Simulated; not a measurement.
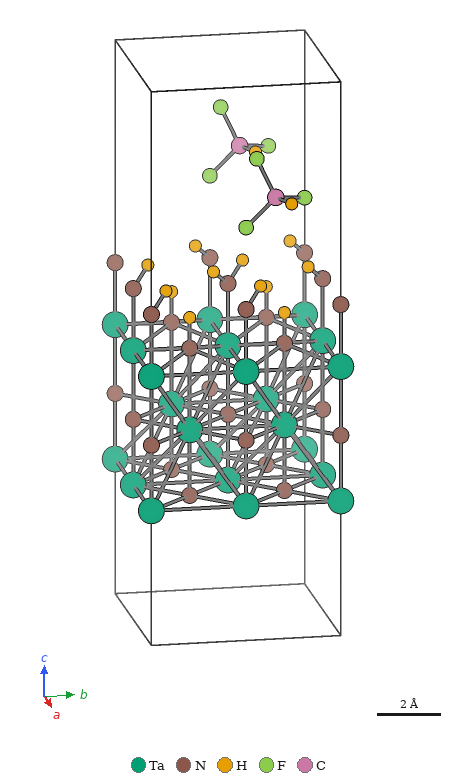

**Figure 1.** The input geometry (ball-and-stick view of the cell of the calculation, with the vacuum cut short, seen slightly off an axis). An atom can appear more than once, as a periodic image.

**Run report: Ta$_{12}$H$_{13}$CN$_{16}$F$_{3}$, geometry relaxation (part 1 of 5)**

Ta$_{12}$H$_{13}$CN$_{16}$F$_{3}$ (slab, 45 atoms in the cell), computed with DFT PBE+D3(BJ), scalar-relativistic, plane waves, PAW, no spin polarisation.

The structure derives from an entry of the Crystallography Open Database. The input holds or restrains some coordinates. Forces given for the steps count only the free coordinates. It belongs to a series of runs on one base structure; here: 1 CHF3 a cell, tilted, over a bridge H-H site.

### Input file
```yaml
crystal:
  lattice:
    - [6.2014901226, 0.0, 0.0]
    - [0.0, 6.2014901226, 0.0]
    - [0.0, 0.0, 27.5132371171]
  atoms:
    - { symbol: Ta, position: [0.5, 0.5, 0.2907691293] }
    - { symbol: Ta, position: [0.5, 0.0, 0.2907691293] }
    - { symbol: Ta, position: [0.0, 0.5, 0.2907691293] }
    - { symbol: Ta, position: [0.0, 0.0, 0.2907691293] }
    - { symbol: "N", position: [0.25, 0.25, 0.2907691293] }
    - { symbol: "N", position: [0.25, 0.75, 0.2907691293] }
    - { symbol: "N", position: [0.75, 0.25, 0.2907691293] }
    - { symbol: "N", position: [0.75, 0.75, 0.2907691293] }
    - { symbol: Ta, position: [0.75, 0.75, 0.3704601468] }
    - { symbol: Ta, position: [0.75, 0.25, 0.3704601468] }
    - { symbol: Ta, position: [0.25, 0.75, 0.3704601468] }
    - { symbol: Ta, position: [0.25, 0.25, 0.3704601468] }
    - { symbol: "N", position: [0.5, 0.5, 0.3704601468] }
    - { symbol: "N", position: [0.5, 0.0, 0.3704601468] }
    - { symbol: "N", position: [0.0, 0.5, 0.3704601468] }
    - { symbol: "N", position: [0.0, 0.0, 0.3704601468] }
    - { symbol: Ta, position: [0.0, 0.0, 0.4540764258] }
    - { symbol: Ta, position: [0.0, 0.5, 0.4540764258] }
    - { symbol: Ta, position: [0.5, 0.0, 0.4540764258] }
    - { symbol: Ta, position: [0.5, 0.5, 0.4540764258] }
    - { symbol: "N", position: [0.75, 0.75, 0.4695503499] }
    - { symbol: "N", position: [0.75, 0.25, 0.4695503499] }
    - { symbol: "N", position: [0.25, 0.75, 0.4695503499] }
    - { symbol: "N", position: [0.25, 0.25, 0.4695503499] }
    - { symbol: "N", position: [0.0, 0.0, 0.5293991322] }
    - { symbol: "N", position: [0.0, 0.5, 0.5293991322] }
    - { symbol: "N", position: [0.5, 0.0, 0.5293991322] }
    - { symbol: "N", position: [0.5, 0.5, 0.5293991322] }
    - { symbol: H, position: [0.9051528541, 0.0947644286, 0.5507960494] }
    - { symbol: H, position: [0.9051528541, 0.5947644286, 0.5507960494] }
    - { symbol: H, position: [0.4051528541, 0.0947644286, 0.5507960494] }
    - { symbol: H, position: [0.4051528541, 0.5947644286, 0.5507960494] }
    - { symbol: H, position: [0.0948471459, 0.9052355714, 0.5507960494] }
    - { symbol: H, position: [0.0948471459, 0.4052355714, 0.5507960494] }
    - { symbol: H, position: [0.5948471459, 0.9052355714, 0.5507960494] }
    - { symbol: H, position: [0.5948471459, 0.4052355714, 0.5507960494] }
    - { symbol: H, position: [0.75, 0.75, 0.5069090442] }
    - { symbol: H, position: [0.75, 0.25, 0.5069090442] }
    - { symbol: H, position: [0.25, 0.75, 0.5069090442] }
    - { symbol: H, position: [0.25, 0.25, 0.5069090442] }
    - { symbol: F, position: [1.0, 0.5, 0.6289402529] }
    - { symbol: C, position: [1.0222441619, 0.6524880778, 0.665202798] }
    - { symbol: F, position: [0.9592753915, 0.5646224144, 0.7091089365] }
    - { symbol: F, position: [0.8944232887, 0.8288629877, 0.6546805901] }
    - { symbol: H, position: [1.1933000721, 0.7038342172, 0.6675144125] }
basis:
  ecutwfc: 420
kpoints:
  mp_grid: { grid: [3, 3, 1] }
hamiltonian:
  xc: pbe
  dispersion: d3bj
scf:
  occupations: { method: gaussian, width: 0.1 }
output:
  forces: true
  eigenvalues: true
  write_density: true
  write_potential: true
  elf: true
  volumetric_format: npy
relax:
  adjacent_minimum: "off"
  f_tol: 0.04
  max_steps: 100
  constraints: [{ sites: [0, 1, 2, 3, 4, 5, 6, 7, 8, 9, 10, 11, 12, 13, 14, 15] }]
efield:
  axis: 3
  dipole_correction: true
  ramp_width: 0.04
```

Hardware: 8 threads of Intel Xeon @ 2.50GHz (Skylake/Cascade Lake), 189 GiB of memory available, shared host.

Launched with:
```bash
dft run input.yaml --threads 8 --pin off --max-ram 20480MiB --backend cpu --events-out ev --progress --plain --runs-dir out
```

### What the program printed
```
Engine: dft, x86_64-unknown-linux-gnu
Pseudopotentials: kind: paw
Pseudopotential: Ta, paw, valence charge 13, recommended cutoff 420 eV (normal), Ta.paw
Pseudopotential: N, paw, valence charge 5, recommended cutoff 420 eV (normal), N.paw
Pseudopotential: H, paw, valence charge 1, recommended cutoff 420 eV (normal), H.paw
Pseudopotential: F, paw, valence charge 7, recommended cutoff 420 eV (normal), F.paw
Pseudopotential: C, paw, valence charge 4, recommended cutoff 420 eV (normal), C.paw
Functional definition: PBE
  parameter kappa = 0.804
  parameter beta = 0.06672455060314922
  exchange = pbe_x(kappa = kappa, mu = beta*pi^2/3)
  correlation = pbe_c(beta = beta)
Crystal: 45 atoms, lattice volume = 1058.117 Å³
Basis set: ecut = 420 eV, 20807 PW (Γ), exchange–correlation on 90×90×384 points (8 copies of the dense FFT grid, shifted against one another)
Bands: 182, of which v1, the nominal top of the filled ones, is band 137 counted from 1 (136 counted from 0)
Symmetry: 1 space group operations
Space group: P1 (ITA 1), of the structure as read, at distance tolerance 1.0e-4 Å
k-points: 5 of 9 (time reversal used)
Non-local potential: Ta, projectors of the file, l = 0: 3, l = 1: 2, l = 2: 2, l = 3: 1
Non-local potential: N, projectors of the file, l = 0: 2, l = 1: 2, l = 2: 1
Non-local potential: H, projectors of the file, l = 0: 2, l = 1: 1
Non-local potential: F, projectors of the file, l = 0: 2, l = 1: 2, l = 2: 1
Non-local potential: C, projectors of the file, l = 0: 2, l = 1: 2, l = 2: 1
PAW form: soft (Blöchl's): semilocal exchange-correlation on the pseudo side does not see the compensation charge
PAW one-centre angular grid: Ta, 590 points (default); XC on 64 Gauss nodes
PAW one-centre angular grid: N, 110 points (default); XC on 64 Gauss nodes
PAW one-centre angular grid: H, 110 points (default); XC on 64 Gauss nodes
PAW one-centre angular grid: F, 110 points (default); XC on 64 Gauss nodes
PAW one-centre angular grid: C, 110 points (default); XC on 64 Gauss nodes
Initial density: superposition of atomic densities (neutral atoms: chi_scale 0, normalization atom), corrected by the library's trained network
Initial wavefunctions: pseudopotential atomic-orbital guess
Functional: x = pbe(κ = 0.804, μ = 0.2195149727645171), c = pbe(β = 0.06672455060314922)
SCF iter   1: F=—  HF=-128238.732851 eV  |F-HF|=—  |Δ(HF+E_count)|=         —  Δρ=8.19e-3  dr2=6.30e0  ethr=1.77e-3  p=0.048 e·Å  D=8.14e-3 V/Å  ΔV_dip=-0.22 eV  dr2_dipole=1.25e0  V_vac-E_F(+/−)=3.23/3.45 eV  ⟨swp⟩=7.6  Hψ=4293  notcnv=0  defer=19
efield: sawtooth ramp at fractional position 0.9799 (placed from the atoms, in the widest stretch of the axis that holds none; the zero of the levels goes with the place), width 0.0400; the density the first Hamiltonian is built on has a dipole p = 0.048 e·Å; the dipole correction subtracts the counter field D = 8.14e-3 V/Å, which shifts the + side's vacuum level by -0.22 eV against the − side's; the planar-averaged density in the ramp window peaks in size at 1.5e-5 e/Å³
preconditioner: auto → LDOS  [metal: Δε(μ)=0.091 eV  Ē_g=10.391 eV  σ=0.100 eV  W_gap=0.45  n_scr=174 (ndim 8)  ℏωp=15.0 eV  f_vac=0.583  D(μ)=10.92/eV (n_scr^D=46)  β→1.0]
SCF iter   2: F=—  HF=-128238.966298 eV  |F-HF|=—  |Δ(HF+E_count)|=   2.33e-1  Δρ=1.36e-2  dr2=1.53e1  ethr=1.77e-3  p=0.025 e·Å  D=4.35e-3 V/Å  ΔV_dip=-0.12 eV  dr2_dipole=5.22e0  V_vac-E_F(+/−)=3.53/3.65 eV  ⟨swp⟩=2.8  Hψ=1414  notcnv=0  defer=177  recentre
SCF iter   3: F=—  HF=-128238.345870 eV  |F-HF|=—  |Δ(HF+E_count)|=   6.20e-1  Δρ=3.63e-3  dr2=9.20e-1  ethr=1.77e-3  p=0.150 e·Å  D=2.57e-2 V/Å  ΔV_dip=-0.71 eV  dr2_dipole=1.42e-1  V_vac-E_F(+/−)=2.91/3.61 eV  ⟨swp⟩=2.0  Hψ=1384  notcnv=0  defer=58
SCF iter   4: F=—  HF=-128238.262305 eV  |F-HF|=—  |Δ(HF+E_count)|=   8.36e-2  Δρ=7.41e-4  dr2=2.50e-2  ethr=3.36e-4  p=0.200 e·Å  D=3.42e-2 V/Å  ΔV_dip=-0.94 eV  dr2_dipole=3.29e-3  V_vac-E_F(+/−)=2.79/3.74 eV  ⟨swp⟩=2.0  Hψ=1061  notcnv=0  defer=117
SCF iter   5: F=—  HF=-128238.263018 eV  |F-HF|=—  |Δ(HF+E_count)|=   7.14e-4  Δρ=4.96e-4  dr2=2.11e-2  ethr=9.12e-6  p=0.202 e·Å  D=3.46e-2 V/Å  ΔV_dip=-0.95 eV  dr2_dipole=9.57e-3  V_vac-E_F(+/−)=2.85/3.80 eV  ⟨swp⟩=2.0  Hψ=1347  notcnv=0  defer=163
SCF iter   6: F=—  HF=-128238.261962 eV  |F-HF|=—  |Δ(HF+E_count)|=   1.06e-3  Δρ=4.95e-4  dr2=5.85e-3  ethr=7.71e-6  p=0.219 e·Å  D=3.74e-2 V/Å  ΔV_dip=-1.03 eV  dr2_dipole=1.83e-3  V_vac-E_F(+/−)=2.80/3.83 eV  ⟨swp⟩=2.0  Hψ=1182  notcnv=0  defer=163
SCF iter   7: F=—  HF=-128238.261334 eV  |F-HF|=—  |Δ(HF+E_count)|=   6.28e-4  Δρ=1.66e-4  dr2=8.31e-4  ethr=2.14e-6  p=0.224 e·Å  D=3.83e-2 V/Å  ΔV_dip=-1.05 eV  dr2_dipole=2.62e-4  V_vac-E_F(+/−)=2.79/3.84 eV  ⟨swp⟩=2.0  Hψ=1188  notcnv=0  defer=166
SCF iter   8: F=—  HF=-128238.261250 eV  |F-HF|=—  |Δ(HF+E_count)|=   8.48e-5  Δρ=7.79e-5  dr2=8.31e-5  ethr=3.03e-7  p=0.226 e·Å  D=3.87e-2 V/Å  ΔV_dip=-1.06 eV  dr2_dipole=6.18e-8  V_vac-E_F(+/−)=2.78/3.85 eV  ⟨swp⟩=2.4  Hψ=1171  notcnv=0  defer=166
SCF iter   9: F=—  HF=-128238.261253 eV  |F-HF|=—  |Δ(HF+E_count)|=   3.57e-6  Δρ=4.11e-5  dr2=1.33e-4  ethr=1.46e-8  p=0.230 e·Å  D=3.93e-2 V/Å  ΔV_dip=-1.08 eV  dr2_dipole=4.41e-5  V_vac-E_F(+/−)=2.78/3.86 eV  ⟨swp⟩=29.8  Hψ=11302  notcnv=0
SCF iter  10: F=-128238.261242 eV  HF=-128238.261246 eV  |F-HF|=4.45e-6  |Δ(HF+E_count)|=   6.98e-6  Δρ=1.14e-5  dr2=6.07e-6  ethr=1.46e-8  p=0.229 e·Å  D=3.91e-2 V/Å  ΔV_dip=-1.08 eV  dr2_dipole=7.58e-7  V_vac-E_F(+/−)=2.78/3.86 eV  ⟨swp⟩=17.8  Hψ=8403  notcnv=0
SCF 1 converged in 10 iterations: F = -128238.261242 eV  dr2 = 6.07e-6
  greatest PAW one-centre occupation: 0.999 electrons in one spin orbital (limit 2), on the Ta atom at site 17 (counted from 0), in its partial waves of l = 0
relax step   1: F+E_penalty+E_count = -128238.26124170 eV  Δ(F+E_penalty+E_count) = +0.000e0 eV  max|allowed force component| = 1.372e0 eV/Å  Δτ_max = 0.0000 Å  (10 SCF iters, dr2 threshold 4.00e-5 eV, accepted)
Initial density: handed on by an earlier stage of this run
Initial wavefunctions: those handed on with the density
iter 1 solved again at ethr=1.25e-4 eV; its pass at ethr=3.10e-3 eV (dr2=3.42e-1 eV) is discarded
SCF iter   1: F=—  HF=-128238.374115 eV  |F-HF|=—  |Δ(HF+E_count)|=         —  Δρ=1.32e-2  dr2=3.48e-1  ethr=1.25e-4  p=0.229 e·Å  D=3.91e-2 V/Å  ΔV_dip=-1.08 eV  dr2_dipole=4.35e-4  V_vac-E_F(+/−)=2.78/3.86 eV  ⟨swp⟩=2.0  Hψ=3113  notcnv=0  defer=77
efield: sawtooth ramp at fractional position 0.9799 (handed on by an earlier solve), width 0.0400; the density the first Hamiltonian is built on has a dipole p = 0.229 e·Å; the dipole correction subtracts the counter field D = 3.91e-2 V/Å, which shifts the + side's vacuum level by -1.08 eV against the − side's; the planar-averaged density in the ramp window peaks in size at 6.0e-6 e/Å³
preconditioner: auto → LDOS  [metal: Δε(μ)=0.068 eV  Ē_g=10.300 eV  σ=0.100 eV  W_gap=0.36  n_scr=174 (ndim 8)  ℏωp=15.0 eV  f_vac=0.581  D(μ)=12.89/eV (n_scr^D=60)  β→1.0]
SCF iter   2: F=—  HF=-128238.438906 eV  |F-HF|=—  |Δ(HF+E_count)|=   6.48e-2  Δρ=5.87e-3  dr2=2.11e-1  ethr=1.25e-4  p=0.221 e·Å  D=3.77e-2 V/Å  ΔV_dip=-1.04 eV  dr2_dipole=7.64e-4  V_vac-E_F(+/−)=2.82/3.86 eV  ⟨swp⟩=3.0  Hψ=1286  notcnv=0  defer=77
SCF iter   3: F=—  HF=-128238.399714 eV  |F-HF|=—  |Δ(HF+E_count)|=   3.92e-2  Δρ=3.81e-3  dr2=9.90e-2  ethr=7.69e-5  p=0.189 e·Å  D=3.23e-2 V/Å  ΔV_dip=-0.89 eV  dr2_dipole=1.06e-3  V_vac-E_F(+/−)=2.97/3.86 eV  ⟨swp⟩=3.0  Hψ=1586  notcnv=0  defer=74
SCF iter   4: F=—  HF=-128238.372648 eV  |F-HF|=—  |Δ(HF+E_count)|=   2.71e-2  Δρ=9.43e-4  dr2=5.55e-3  ethr=3.61e-5  p=0.216 e·Å  D=3.70e-2 V/Å  ΔV_dip=-1.02 eV  dr2_dipole=7.73e-5  V_vac-E_F(+/−)=2.84/3.86 eV  ⟨swp⟩=3.0  Hψ=1038  notcnv=0  defer=74
SCF iter   5: F=—  HF=-128238.371089 eV  |F-HF|=—  |Δ(HF+E_count)|=   1.56e-3  Δρ=2.37e-4  dr2=3.38e-4  ethr=2.03e-6  p=0.221 e·Å  D=3.79e-2 V/Å  ΔV_dip=-1.04 eV  dr2_dipole=3.62e-8  V_vac-E_F(+/−)=2.82/3.86 eV  ⟨swp⟩=3.0  Hψ=1300  notcnv=0  defer=75
SCF iter   6: F=-128238.370994 eV  HF=-128238.371001 eV  |F-HF|=7.40e-6  |Δ(HF+E_count)|=   8.77e-5  Δρ=4.24e-5  dr2=1.20e-5  ethr=3.65e-8  p=0.222 e·Å  D=3.79e-2 V/Å  ΔV_dip=-1.04 eV  dr2_dipole=2.31e-7  V_vac-E_F(+/−)=2.82/3.86 eV  ⟨swp⟩=25.8  Hψ=10548  notcnv=0
SCF 2 converged in 6 iterations: F = -128238.370994 eV  dr2 = 1.20e-5
[... from here on the iterations of each SCF are left out, up to the last one ...]
relax step   2: F+E_penalty+E_count = -128238.37099367 eV  Δ(F+E_penalty+E_count) = -1.098e-1 eV  max|allowed force component| = 5.314e-1 eV/Å  Δτ_max = 0.1933 Å  (6 SCF iters, dr2 threshold 1.00e-4 eV, accepted)
[... from here on the SCF iterations and repeated set-up lines of each step are left out, up to the last step ...]
SCF 3 converged in 6 iterations: F = -128238.399051 eV  dr2 = 5.47e-6
relax step   3: F+E_penalty+E_count = -128238.39905082 eV  Δ(F+E_penalty+E_count) = -2.806e-2 eV  max|allowed force component| = 1.897e-1 eV/Å  Δτ_max = 0.1337 Å  (6 SCF iters, dr2 threshold 1.77e-5 eV, accepted)
SCF 4 converged in 7 iterations: F = -128238.433849 eV  dr2 = 3.16e-7
relax step   4: F+E_penalty+E_count = -128238.43384863 eV  Δ(F+E_penalty+E_count) = -3.480e-2 eV  max|allowed force component| = 2.669e-1 eV/Å  Δτ_max = 0.1195 Å  (7 SCF iters, dr2 threshold 4.59e-6 eV, accepted)
SCF 5 converged in 7 iterations: F = -128238.566158 eV  dr2 = 2.58e-7
relax step   5: F+E_penalty+E_count = -128238.56615773 eV  Δ(F+E_penalty+E_count) = -1.323e-1 eV  max|allowed force component| = 8.337e-1 eV/Å  Δτ_max = 0.2000 Å  (7 SCF iters, dr2 threshold 9.08e-6 eV, accepted)
SCF 6 converged in 6 iterations: F = -128238.677566 eV  dr2 = 1.12e-5
relax step   6: F+E_penalty+E_count = -128238.67756650 eV  Δ(F+E_penalty+E_count) = -1.114e-1 eV  max|allowed force component| = 2.230e-1 eV/Å  Δτ_max = 0.2000 Å  (6 SCF iters, dr2 threshold 1.00e-4 eV, accepted)
SCF 7 converged in 7 iterations: F = -128238.737522 eV  dr2 = 1.36e-6
relax step   7: F+E_penalty+E_count = -128238.73752250 eV  Δ(F+E_penalty+E_count) = -5.996e-2 eV  max|allowed force component| = 1.407e-1 eV/Å  Δτ_max = 0.2000 Å  (7 SCF iters, dr2 threshold 3.56e-6 eV, accepted)
SCF 8 converged in 10 iterations: F = -128238.796967 eV  dr2 = 1.15e-8
relax step   8: F+E_penalty+E_count = -128238.79696667 eV  Δ(F+E_penalty+E_count) = -5.944e-2 eV  max|allowed force component| = 1.491e-1 eV/Å  Δτ_max = 0.2000 Å  (10 SCF iters, accepted)
SCF 9 converged in 8 iterations: F = -128238.789856 eV  dr2 = 3.78e-7
relax step   9: F+E_penalty+E_count = -128238.78985577 eV  Δ(F+E_penalty+E_count) = +7.111e-3 eV  max|allowed force component| = 8.172e-1 eV/Å  Δτ_max = 0.1953 Å  (8 SCF iters, dr2 threshold 8.85e-6 eV, rejected (line search))
SCF 10 converged in 9 iterations: F = -128238.827147 eV  dr2 = 2.44e-8
relax step  10: F+E_penalty+E_count = -128238.82714663 eV  Δ(F+E_penalty+E_count) = -3.018e-2 eV  max|allowed force component| = 1.020e-1 eV/Å  Δτ_max = 0.0977 Å  (9 SCF iters, accepted)
SCF 11 converged in 7 iterations: F = -128238.857902 eV  dr2 = 4.27e-6
relax step  11: F+E_penalty+E_count = -128238.85790206 eV  Δ(F+E_penalty+E_count) = -3.076e-2 eV  max|allowed force component| = 2.714e-1 eV/Å  Δτ_max = 0.0975 Å  (7 SCF iters, dr2 threshold 4.88e-6 eV, accepted)
SCF 12 converged in 7 iterations: F = -128238.921115 eV  dr2 = 2.50e-5
relax step  12: F+E_penalty+E_count = -128238.92111509 eV  Δ(F+E_penalty+E_count) = -6.321e-2 eV  max|allowed force component| = 4.103e-1 eV/Å  Δτ_max = 0.1468 Å  (7 SCF iters, dr2 threshold 3.45e-5 eV, accepted)
SCF 13 converged in 8 iterations: F = -128239.003002 eV  dr2 = 2.87e-5
relax step  13: F+E_penalty+E_count = -128239.00300172 eV  Δ(F+E_penalty+E_count) = -8.189e-2 eV  max|allowed force component| = 1.043e0 eV/Å  Δτ_max = 0.1920 Å  (8 SCF iters, dr2 threshold 1.00e-4 eV, accepted)
SCF 14 converged in 7 iterations: F = -128239.018539 eV  dr2 = 5.37e-5
relax step  14: F+E_penalty+E_count = -128239.01853859 eV  Δ(F+E_penalty+E_count) = -1.554e-2 eV  max|allowed force component| = 1.655e0 eV/Å  Δτ_max = 0.1962 Å  (7 SCF iters, dr2 threshold 1.00e-4 eV, accepted)
SCF 15 converged in 7 iterations: F = -128239.199994 eV  dr2 = 5.23e-5
relax step  15: F+E_penalty+E_count = -128239.19999374 eV  Δ(F+E_penalty+E_count) = -1.815e-1 eV  max|allowed force component| = 7.884e-1 eV/Å  Δτ_max = 0.2000 Å  (7 SCF iters, dr2 threshold 1.00e-4 eV, accepted)
SCF 16 converged in 6 iterations: F = -128239.270668 eV  dr2 = 8.73e-5
relax step  16: F+E_penalty+E_count = -128239.27066846 eV  Δ(F+E_penalty+E_count) = -7.067e-2 eV  max|allowed force component| = 3.700e-1 eV/Å  Δτ_max = 0.1007 Å  (6 SCF iters, dr2 threshold 1.00e-4 eV, accepted)
SCF 17 converged in 6 iterations: F = -128239.301339 eV  dr2 = 1.96e-5
relax step  17: F+E_penalty+E_count = -128239.30133910 eV  Δ(F+E_penalty+E_count) = -3.067e-2 eV  max|allowed force component| = 2.217e-1 eV/Å  Δτ_max = 0.2000 Å  (6 SCF iters, dr2 threshold 3.01e-5 eV, accepted)
SCF 18 converged in 6 iterations: F = -128239.311048 eV  dr2 = 5.25e-6
relax step  18: F+E_penalty+E_count = -128239.31104820 eV  Δ(F+E_penalty+E_count) = -9.709e-3 eV  max|allowed force component| = 1.147e-1 eV/Å  Δτ_max = 0.0901 Å  (6 SCF iters, dr2 threshold 1.08e-5 eV, accepted)
SCF 19 converged in 6 iterations: F = -128239.316096 eV  dr2 = 3.22e-6
relax step  19: F+E_penalty+E_count = -128239.31609598 eV  Δ(F+E_penalty+E_count) = -5.048e-3 eV  max|allowed force component| = 9.482e-2 eV/Å  Δτ_max = 0.0635 Å  (6 SCF iters, dr2 threshold 3.52e-6 eV, accepted)
SCF 20 converged in 7 iterations: F = -128239.320250 eV  dr2 = 1.75e-7
relax step  20: F+E_penalty+E_count = -128239.32025010 eV  Δ(F+E_penalty+E_count) = -4.154e-3 eV  max|allowed force component| = 9.968e-2 eV/Å  Δτ_max = 0.1012 Å  (7 SCF iters, dr2 threshold 2.41e-6 eV, accepted)
SCF 21 converged in 9 iterations: F = -128239.322201 eV  dr2 = 4.68e-9
relax step  21: F+E_penalty+E_count = -128239.32220127 eV  Δ(F+E_penalty+E_count) = -1.951e-3 eV  max|allowed force component| = 3.998e-1 eV/Å  Δτ_max = 0.1860 Å  (9 SCF iters, dr2 threshold 6.79e-6 eV, accepted)
SCF 22 converged in 6 iterations: F = -128239.328287 eV  dr2 = 3.94e-6
relax step  22: F+E_penalty+E_count = -128239.32828718 eV  Δ(F+E_penalty+E_count) = -6.086e-3 eV  max|allowed force component| = 1.422e-1 eV/Å  Δτ_max = 0.1819 Å  (6 SCF iters, dr2 threshold 1.00e-4 eV, accepted)
SCF 23 converged in 6 iterations: F = -128239.331370 eV  dr2 = 6.80e-7
relax step  23: F+E_penalty+E_count = -128239.33136982 eV  Δ(F+E_penalty+E_count) = -3.083e-3 eV  max|allowed force component| = 4.684e-2 eV/Å  Δτ_max = 0.0256 Å  (6 SCF iters, dr2 threshold 2.56e-6 eV, accepted)
SCF 24 converged in 7 iterations: F = -128239.331874 eV  dr2 = 8.16e-8
relax step  24: F+E_penalty+E_count = -128239.33187365 eV  Δ(F+E_penalty+E_count) = -5.038e-4 eV  max|allowed force component| = 5.817e-2 eV/Å  Δτ_max = 0.0567 Å  (7 SCF iters, accepted)
SCF 25 converged in 8 iterations: F = -128239.332740 eV  dr2 = 1.68e-8
relax step  25: F+E_penalty+E_count = -128239.33274030 eV  Δ(F+E_penalty+E_count) = -8.666e-4 eV  max|allowed force component| = 8.095e-2 eV/Å  Δτ_max = 0.1016 Å  (8 SCF iters, accepted)
SCF 26 converged in 6 iterations: F = -128239.333246 eV  dr2 = 8.58e-7
relax step  26: F+E_penalty+E_count = -128239.33324564 eV  Δ(F+E_penalty+E_count) = -5.053e-4 eV  max|allowed force component| = 7.295e-2 eV/Å  Δτ_max = 0.0430 Å  (6 SCF iters, dr2 threshold 6.55e-6 eV, accepted)
SCF 27 converged in 6 iterations: F = -128239.333763 eV  dr2 = 2.23e-7
```

Run time: the PBE+D3(BJ) relaxation behind this (45 atoms in its input) took 20 min (wall time) on 8 threads of Intel Xeon at 2.5 GHz (Skylake/Cascade Lake). The machine was shared with other jobs. The program was a development build.
